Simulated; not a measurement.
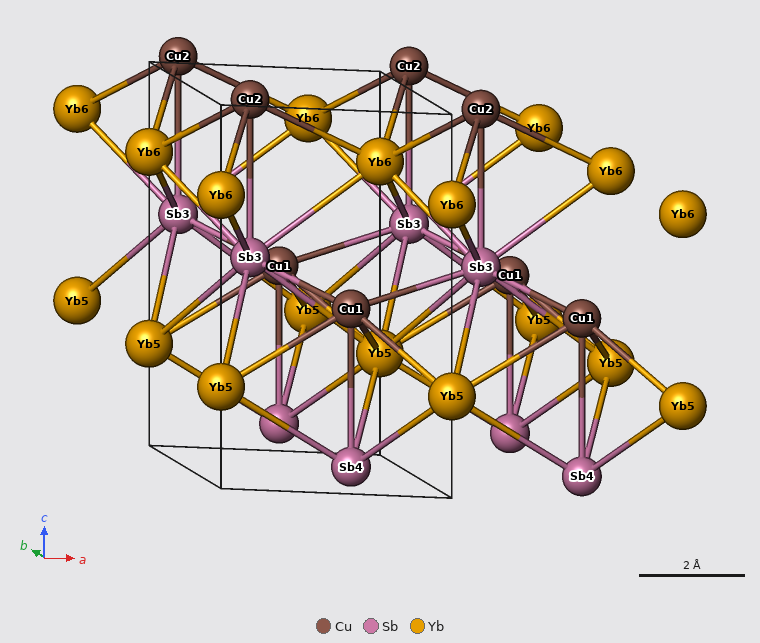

**Figure 1.** The input geometry (ball-and-stick view of the cell of the calculation, repeated 2 × 2 × 1, seen slightly off an axis; atoms are numbered from 1 in the order of the input). An atom can appear more than once, as a periodic image.

## YbCuSb: single-point calculation

- system: YbCuSb (P6₃mc, 6 atoms in the cell)
- method: DFT r2SCAN, scalar-relativistic, plane waves, PAW, no spin polarisation

The structure derives from a Materials Project entry. Figures and captions count atoms from 1; the log counts them from 0 in places.

Input file
```yaml
crystal:
  lattice:
    - [4.52162221, 0.0, 0.0]
    - [-2.2608111, 3.9158397, 0.0]
    - [0.0, 0.0, 7.47975487]
  atoms:
    - { symbol: Cu, position: [0.6666666667, 0.3333333333, 0.447669] }
    - { symbol: Cu, position: [0.3333333333, 0.6666666667, 0.947669] }
    - { symbol: Sb, position: [0.3333333333, 0.6666666667, 0.536139] }
    - { symbol: Sb, position: [0.6666666667, 0.3333333333, 0.036139] }
    - { symbol: Yb, position: [0.0, 0.0, 0.265192] }
    - { symbol: Yb, position: [0.0, 0.0, 0.765192] }
basis:
  ecutwfc: 500
kpoints:
  mp_grid: { grid: [6, 6, 4] }
hamiltonian:
  xc: r2scan
scf:
  occupations: { method: gaussian, width: 0.1 }
output:
  forces: true
  stress: true
  eigenvalues: true
```

Run on 8 threads of Intel Xeon (Granite Rapids), 32 GiB of memory available, shared host.

Launch command:
```bash
dft run input.yaml --threads 8 --pin off --max-ram 14336MiB --backend cpu --events-out ev --progress --plain --runs-dir out
```

What the program printed
```
Engine: dft, x86_64-unknown-linux-gnu
Pseudopotentials: kind: paw
Pseudopotential: Cu, paw, valence charge 19, recommended cutoff 500 eV (meta_gga), Cu.paw
Pseudopotential: Sb, paw, valence charge 15, recommended cutoff 500 eV (meta_gga), Sb.paw
Pseudopotential: Yb, paw, valence charge 24, recommended cutoff 500 eV (meta_gga), Yb.paw
Functional definition: r2SCAN
  parameter k0 = 0.174
  parameter k1 = 0.065
  parameter a1 = 4.9479
  exchange = r2scan_x(k0 = k0, k1 = k1, a1 = a1)
  correlation = r2scan_c
Crystal: 6 atoms, lattice volume = 132.436 Å³
Basis set: ecut = 500 eV, 3369 PW (Γ), exchange–correlation on 144×144×240 points (64 copies of the dense FFT grid, shifted against one another)
Bands: 70, of which v1, the nominal top of the filled ones, is band 58 counted from 1 (57 counted from 0)
Symmetry: 12 space group operations
Space group: P63mc (ITA 186), of the structure as read, at distance tolerance 5.1e-5 Å
k-points: 21 of 144 (time reversal used)
Non-local potential: Cu, projectors of the file, l = 0: 3, l = 1: 2, l = 2: 3, l = 3: 1
Non-local potential: Sb, projectors of the file, l = 0: 2, l = 1: 2, l = 2: 2, l = 3: 2
Non-local potential: Yb, projectors of the file, l = 0: 3, l = 1: 2, l = 2: 2, l = 3: 3
PAW form: soft (Blöchl's): semilocal exchange-correlation on the pseudo side does not see the compensation charge
PAW frozen core: Cu, regenerated for the run's functional (the file was generated under x = pbe(κ = 0.804, μ = 0.2195149727645171), c = pbe(β = 0.06672455060314922))
PAW frozen core: Sb, regenerated for the run's functional (the file was generated under x = pbe(κ = 0.804, μ = 0.2195149727645171), c = pbe(β = 0.06672455060314922))
PAW frozen core: Yb, regenerated for the run's functional (the file was generated under x = pbe(κ = 0.804, μ = 0.2195149727645171), c = pbe(β = 0.06672455060314922))
PAW one-centre angular grid: Cu, 590 points (default); XC on 160 Gauss nodes
PAW one-centre angular grid: Sb, 590 points (default); XC on 160 Gauss nodes
PAW one-centre angular grid: Yb, 2702 points (default); XC on 160 Gauss nodes
Initial density: superposition of atomic densities (neutral atoms: chi_scale 0, normalization atom), corrected by the library's trained network
Initial wavefunctions: pseudopotential atomic-orbital guess
Functional: x = r2scan, c = r2scan; τ floored in thin density (d = 2e-4 eV/Å³)
SCF iter   1: F=—  HF=-53877.225194 eV  |F-HF|=—  |Δ(HF+E_count)|=         —  Δρ=3.79e-2  dr2=1.48e0  dr2_τ=1.33e-2  ethr=1.77e-3  ⟨swp⟩=5.4  Hψ=6315  notcnv=0
preconditioner: auto → Resta (q_TF=auto, 2.669 Å⁻¹)  ε∞=5.6  [insulator: Δε(μ)=0.226 eV  Ē_g=14.809 eV  σ=0.100 eV  W_gap=0.89  n_scr=36 (ndim 8)  ℏωp=31.6 eV  f_vac=0.003  D(μ)=0.36/eV (n_scr^D=0)  ε∞_Penn≈5.6]
SCF iter   2: F=—  HF=-53879.966368 eV  |F-HF|=—  |Δ(HF+E_count)|=    2.74e0  Δρ=2.38e-1  dr2=6.77e1  dr2_τ=5.00e-2  ethr=1.27e-3  ⟨swp⟩=5.0  Hψ=3757  notcnv=0  defer=108  recentre
preconditioner: auto → Kerker (q_TF=auto, 2.669 Å⁻¹)  [metal: Δε(μ)=0.013 eV  Ē_g=14.198 eV  σ=0.100 eV  W_gap=0.07  n_scr=36 (ndim 8)  ℏωp=31.6 eV  f_vac=0.004  D(μ)=43.01/eV (n_scr^D=1002)]
SCF iter   3: F=—  HF=-53877.200699 eV  |F-HF|=—  |Δ(HF+E_count)|=    2.77e0  Δρ=2.93e-2  dr2=9.57e-1  dr2_τ=8.50e-3  ethr=1.27e-3  ⟨swp⟩=4.0  Hψ=3490  notcnv=0  defer=80
SCF iter   4: F=—  HF=-53877.039499 eV  |F-HF|=—  |Δ(HF+E_count)|=   1.61e-1  Δρ=1.83e-2  dr2=3.92e-1  dr2_τ=5.44e-4  ethr=8.25e-4  ⟨swp⟩=3.0  Hψ=2184  notcnv=0  defer=89
automatic band count: iteration 4 solves 69 bands in place of 70: the levels show a gap, and the empty bands left out lie too high to hold charge; the band table lists the bands solved (type scf.n_extra_bands for more)
SCF iter   5: F=—  HF=-53876.993605 eV  |F-HF|=—  |Δ(HF+E_count)|=   4.59e-2  Δρ=8.37e-3  dr2=8.76e-2  dr2_τ=8.76e-5  ethr=3.38e-4  ⟨swp⟩=4.7  Hψ=2851  notcnv=0  defer=91
automatic band count: iteration 5 solves 70 bands in place of 69: the levels no longer show a gap clear of their residuals, so the SCF keeps every band
SCF iter   6: F=—  HF=-53876.985655 eV  |F-HF|=—  |Δ(HF+E_count)|=   7.95e-3  Δρ=4.99e-3  dr2=3.14e-2  dr2_τ=1.45e-5  ethr=7.55e-5  ⟨swp⟩=2.0  Hψ=2860  notcnv=0  defer=91
SCF iter   7: F=—  HF=-53876.983501 eV  |F-HF|=—  |Δ(HF+E_count)|=   2.15e-3  Δρ=3.49e-3  dr2=1.42e-2  dr2_τ=2.98e-5  ethr=2.71e-5  ⟨swp⟩=2.0  Hψ=2417  notcnv=0  defer=91
SCF iter   8: F=—  HF=-53876.983207 eV  |F-HF|=—  |Δ(HF+E_count)|=   2.95e-4  Δρ=3.03e-3  dr2=1.10e-2  dr2_τ=1.55e-5  ethr=1.22e-5  ⟨swp⟩=1.0  Hψ=1360  notcnv=0  defer=91
SCF iter   9: F=—  HF=-53876.981854 eV  |F-HF|=—  |Δ(HF+E_count)|=   1.35e-3  Δρ=1.21e-3  dr2=1.80e-3  dr2_τ=3.04e-6  ethr=9.49e-6  ⟨swp⟩=1.6  Hψ=1461  notcnv=0  defer=91
SCF iter  10: F=—  HF=-53876.981630 eV  |F-HF|=—  |Δ(HF+E_count)|=   2.24e-4  Δρ=4.10e-4  dr2=2.23e-4  dr2_τ=1.55e-7  ethr=1.55e-6  ⟨swp⟩=1.4  Hψ=1608  notcnv=0  defer=91
SCF iter  11: F=—  HF=-53876.981599 eV  |F-HF|=—  |Δ(HF+E_count)|=   3.12e-5  Δρ=9.30e-5  dr2=9.35e-6  dr2_τ=3.96e-8  ethr=1.93e-7  ⟨swp⟩=2.0  Hψ=2391  notcnv=0  defer=91
SCF iter  12: F=—  HF=-53876.981529 eV  |F-HF|=—  |Δ(HF+E_count)|=   6.97e-5  Δρ=3.09e-5  dr2=1.25e-6  dr2_τ=1.33e-8  ethr=8.06e-9  ⟨swp⟩=2.0  Hψ=2023  notcnv=0  defer=91
SCF iter  13: F=—  HF=-53876.981529 eV  |F-HF|=—  |Δ(HF+E_count)|=   7.29e-8  Δρ=7.41e-6  dr2=1.24e-7  dr2_τ=4.22e-9  ethr=1.07e-9  ⟨swp⟩=2.0  Hψ=2241  notcnv=0  defer=91
SCF iter  14: F=—  HF=-53876.981529 eV  |F-HF|=—  |Δ(HF+E_count)|=   6.81e-8  Δρ=8.01e-6  dr2=8.26e-8  dr2_τ=5.88e-10  ethr=8.62e-11  ⟨swp⟩=12.0  Hψ=8647  notcnv=0
SCF iter  15: F=-53876.981529 eV  HF=-53876.981529 eV  |F-HF|=1.15e-8  |Δ(HF+E_count)|=   1.36e-8  Δρ=3.20e-6  dr2=1.34e-8  dr2_τ=1.04e-10  ethr=7.12e-11  ⟨swp⟩=5.1  Hψ=5842  notcnv=0
SCF 1 converged in 15 iterations: F = -53876.981529 eV  dr2 = 1.34e-8
  greatest PAW one-centre occupation: 1.000 electrons in one spin orbital (limit 2), on the Cu atom at site 1 (counted from 0), in its partial waves of l = 0
```

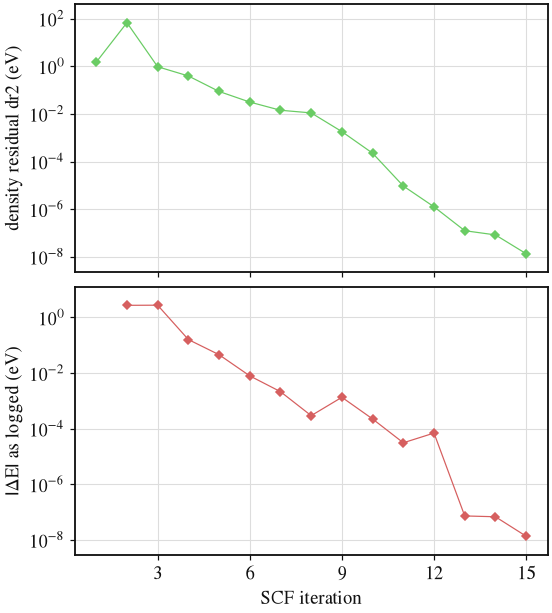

**Figure 2.** Convergence of the self-consistent field: density residual dr2 and size of the energy change against the SCF iteration. The residual comes down, with one marked jump up, by a factor of about 50, at step 2.

```
SCF converged after 15 iterations
Free energy (F): -53876.981529 eV
Harris-Foulkes:  -53876.981529 eV  (|F-HF|=1.15e-8)
Internal energy: -53876.974697 eV  (E = F + TS)
E sigma→0 (E₀):  -53876.978113 eV
Entropy (-TS):   -0.006832 eV (-1.139 meV/atom)
Fermi energy:    13.915251 eV
--- Per-component energies (eV) ---
  E_band       = -1003.364908
  E_kinetic    = 1730.418160
  E_local      = -24162.836555  (includes V_loc(G=0)·N_el)
  E_nonlocal   = 2618.517295
  E_hartree    = 10723.085706
  E_xc         = -745.412798
  E_vxc        = -915.037014  (∫ρ·V_xc dr)
  E_paw        = -27300.328984  (= ΣΔE_a)
  E_vpaw       = -1780.449786  (= ΣTr[D̂ρ^β])
  E_aug_tail   = 0.000293  (compensation charges beyond the density's cutoff)
  E_vtau       = 59.847895  (kinetic-family band-sum trace: ∫τ·v_τ [+ j·A + Jᵃ·Aᵃ] dr)
  E_ewald      = -16742.526083
  E_core_change = 2.108271  (= ΣΔE_core)
  E_smearing   = -0.006832  (= −TS)
  E_closure    = -0.000000  (closes the sum)
  Σ components = -53876.981529   (vs F -53876.981529, Δ=0.00e0)
--- Forces (eV/Å), atoms counted from 1 ---
  atom   1  Cu    -0.00000000    -0.00000000     0.13029812
  atom   2  Cu     0.00000000     0.00000000     0.13029812
  atom   3  Sb     0.00000000     0.00000000    -0.15815851
  atom   4  Sb    -0.00000000    -0.00000000    -0.15815851
  atom   5  Yb    -0.00000000    -0.00000000     0.02784286
  atom   6  Yb     0.00000000     0.00000000     0.02784286
  max |Σ_I F_I| component: 3.51e-5 eV/Å
--- Stress (GPa, compression-positive) ---
       -1.644183       0.000000      -0.000000
        0.000000      -1.644183      -0.000000
       -0.000000      -0.000000      -1.504123
  P = ⅓ Tr σ = -1.5975 GPa (-15.975 kbar)
--- Band table (eV; the first three rows and the last of 21) ---
  k-point 0: bands = ["-103.0978", "-103.0978", "-58.9621", "-58.9621", "-58.9621", "-58.9621", "-58.8682", "-58.8682", "-39.2584", "-39.2531", "-15.9676", "-15.9676", "-15.9665", "-15.9665", "-15.9488", "-15.9488", "-15.9476", "-15.9476", "-15.9459", "-15.9455", "-11.2041", "-11.0477", "-11.0477", "-11.0262", "-11.0262", "-11.0164", "2.1921", "3.5030", "8.0080", "9.4513", "9.4513", "9.7252", "9.7252", "10.0030", "10.3141", "10.3141", "10.4778", "10.4778", "10.6584", "12.1425", "12.1425", "13.0800", "13.0800", "13.1394", "13.4386", "13.5218", "13.5218", "13.5551", "13.5579", "13.5903", "13.5903", "13.6052", "13.6052", "13.6188", "13.6212", "14.1666", "14.3107", "14.3107", "14.4689", "14.9080", "14.9438", "14.9438", "15.0838", "15.8532", "15.8532", "17.8419", "17.8419", "18.6520", "18.6520", "18.7349"]
  k-point 1: bands = ["-103.0978", "-103.0978", "-58.9621", "-58.9621", "-58.9621", "-58.9621", "-58.8682", "-58.8682", "-39.2576", "-39.2539", "-15.9675", "-15.9675", "-15.9667", "-15.9667", "-15.9486", "-15.9486", "-15.9477", "-15.9477", "-15.9458", "-15.9455", "-11.1772", "-11.0445", "-11.0445", "-11.0445", "-11.0294", "-11.0294", "2.3414", "3.2469", "8.4332", "9.4927", "9.4927", "9.6865", "9.6865", "9.8491", "10.3330", "10.3330", "10.4470", "10.4470", "10.7901", "12.2764", "12.2764", "12.3524", "12.9620", "12.9620", "13.4623", "13.5295", "13.5295", "13.5537", "13.5619", "13.5821", "13.5821", "13.6165", "13.6165", "13.6192", "13.6209", "13.6937", "13.9901", "13.9901", "14.7977", "14.9537", "15.1310", "15.1310", "16.0926", "16.0926", "16.2665", "17.5341", "17.5341", "18.2278", "18.8471", "19.6346"]
  k-point 2: bands = ["-103.0978", "-103.0978", "-58.9621", "-58.9621", "-58.9621", "-58.9621", "-58.8682", "-58.8682", "-39.2557", "-39.2557", "-15.9672", "-15.9672", "-15.9672", "-15.9672", "-15.9481", "-15.9481", "-15.9481", "-15.9481", "-15.9457", "-15.9457", "-11.1114", "-11.1114", "-11.0370", "-11.0370", "-11.0370", "-11.0370", "2.7459", "2.7459", "9.2840", "9.2840", "9.5910", "9.5910", "9.5910", "9.5910", "10.3844", "10.3844", "10.3844", "10.3844", "11.2902", "11.2902", "12.6178", "12.6178", "12.6178", "12.6178", "13.5159", "13.5159", "13.5519", "13.5519", "13.5519", "13.5519", "13.5900", "13.5900", "13.6200", "13.6200", "13.7066", "13.7066", "13.7066", "13.7066", "14.9961", "14.9961", "15.6353", "15.6353", "15.6353", "15.6353", "17.4799", "17.4799", "18.5268", "18.5268", "18.5268", "18.5268"]
  k-point 20: bands = ["-103.0978", "-103.0978", "-58.9622", "-58.9622", "-58.9621", "-58.9621", "-58.8682", "-58.8682", "-39.2550", "-39.2550", "-15.9671", "-15.9671", "-15.9659", "-15.9659", "-15.9477", "-15.9477", "-15.9476", "-15.9476", "-15.9429", "-15.9429", "-11.0950", "-11.0950", "-11.0759", "-11.0759", "-11.0670", "-11.0670", "3.7474", "3.7474", "8.3338", "8.3338", "9.2560", "9.2560", "9.8579", "9.8579", "10.2552", "10.2552", "10.4994", "10.4994", "10.5776", "10.5776", "10.6855", "10.6855", "11.9115", "11.9115", "13.5298", "13.5298", "13.5578", "13.5578", "13.5725", "13.5725", "13.5941", "13.5941", "13.5970", "13.5970", "13.6164", "13.6164", "13.6489", "13.6489", "14.8625", "14.8625", "16.8189", "16.8189", "17.2617", "17.2617", "18.5169", "18.5169", "18.8183", "18.8183", "18.8806", "18.8806"]
```

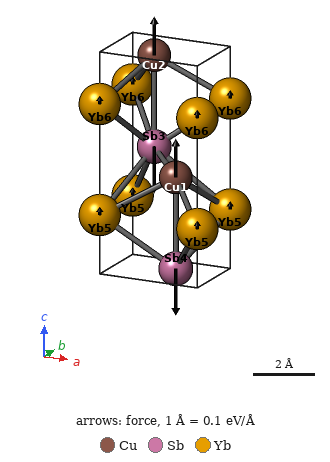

**Figure 3.** Forces on the atoms as black arrows (ball-and-stick view of the cell of the calculation, seen slightly off an axis; atoms are numbered from 1 in the order of the input). The largest act on Sb3, Sb4 (0.16 eV/Å); Cu1, Cu2 (0.13 eV/Å). The geometry is not a stationary point of this energy.

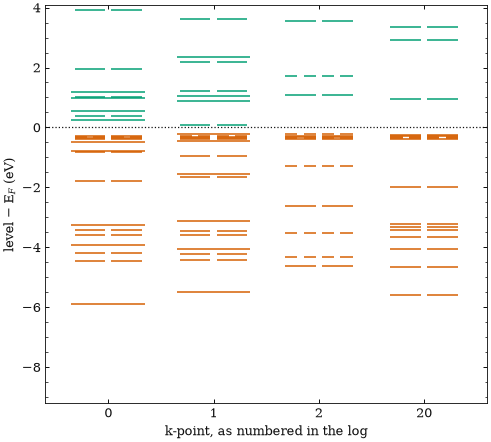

**Figure 4.** Kohn–Sham levels near the Fermi level (dotted) at the few k-points that the log prints; levels within 0.02 eV of each other stand side by side. The system is metallic on the full mesh.

Results in brief

```csv
quantity,value
outcome,converged
space group (tolerance 0.01 Å),P6₃mc (186)
electrons treated,116
free energy,−53876.9815 eV
Fermi energy,13.915 eV
gap on the k-point mesh,none (metallic)
pressure,−1.60 GPa
largest force (length of the vector),0.158 eV/Å
wall time,3.9 s (CPU time 27 s)
peak memory,1.2 GiB
```
